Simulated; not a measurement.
# Electronic density of states of 1T-CdCl₂ monolayer stretched by 2 %

1T-CdCl₂ monolayer stretched by 2 %, with a = 3.927 Å in the plane. Calculated with the PBEsol functional (a plane-wave cutoff of 420 eV and 12 × 12 × 1 k-points). The curves are smoothed (Gaussian, σ = 0.1 eV). Zero is the top of the valence band. Much of the empty weight without a curve is what the projection leaves unassigned; the run counts them as Cd 5p, though other empty shells have a part in them.

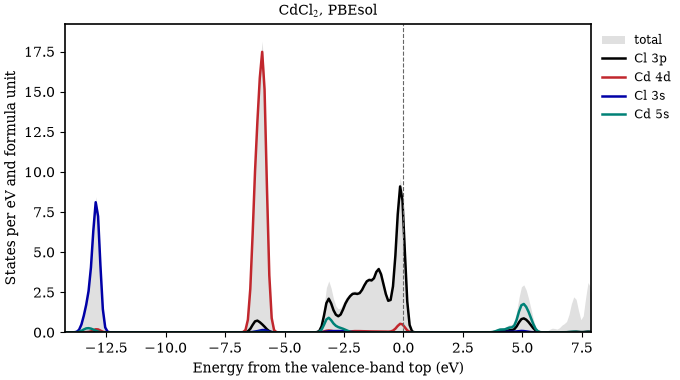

**Which shell makes up most of the top of the valence band?** Nearly all Cl 3p (95 %), counted over the uppermost 1 eV.

**How wide is the gap?** About 3.9 eV.

**What are the lowest empty states made of?** Mostly Cd 5s (61 %) with Cl 3p (29 %), counted over 1.5 eV from the edge.

**Which shell gives the states between −13.6 and −12.6 eV, and how many electrons per formula unit do they hold?** Nearly all Cl 3s (94 %); 4 electrons.

With PBEsol, a closed shell like Cd 4d comes out too close to the valence-band top. PBEsol as a rule gives too small a gap.

Cost of the run (SCF, states at listed k-points and DOS, PBEsol, CdCl2, 3 atoms, k-mesh 12×12×1, cutoff 420 eV): 4.5 s of wall time on 4 threads of Arm Neoverse V1, shared host.
